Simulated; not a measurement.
# How much light CdS reflects

Hawleyite (CdS) in the cubic space group F4̄3m, with a = 5.833 Å. The response was computed with PBE and spin–orbit coupling, for independent particles, on a mesh of 8 × 8 × 8 k-points, with Gaussian lines of 0.25 eV full width. The curve follows from the dielectric function.

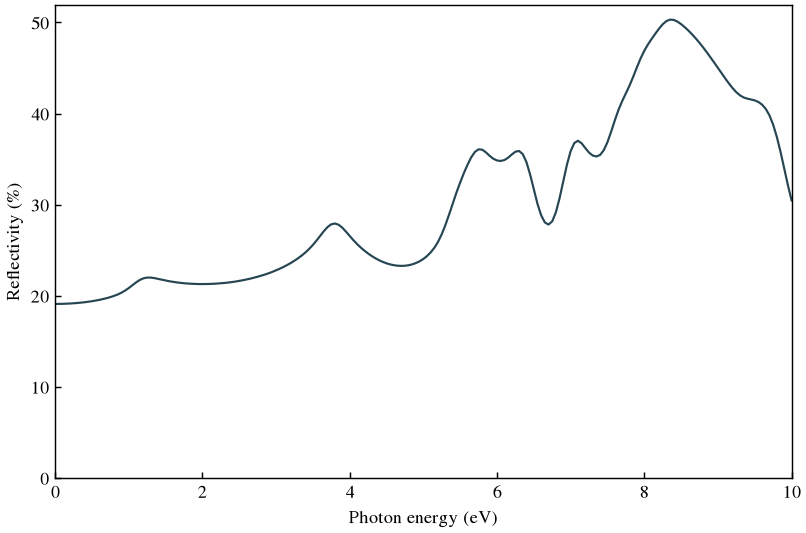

At normal incidence a surface in air reflects 19.1 % of light far below the gap, as long as the ions hold still. In the range shown reflectivity peaks at 8.3 eV with 50 %.

Weak waves in the curves can still stem from the k-mesh. Excitons are missing, so measured absorption is stronger near its onset. Local fields are left out too. PBE as a rule gives too small a gap, so direct absorption probably starts at a higher energy in the real crystal.

The run (SCF and optical response, PBE, spin-orbit, CdS, 2 atoms, k-mesh 7×7×7, cutoff 420 eV, dense mesh 8×8×8) took 20 s on 4 threads of Intel Xeon 6975P-C (Granite Rapids), shared host.
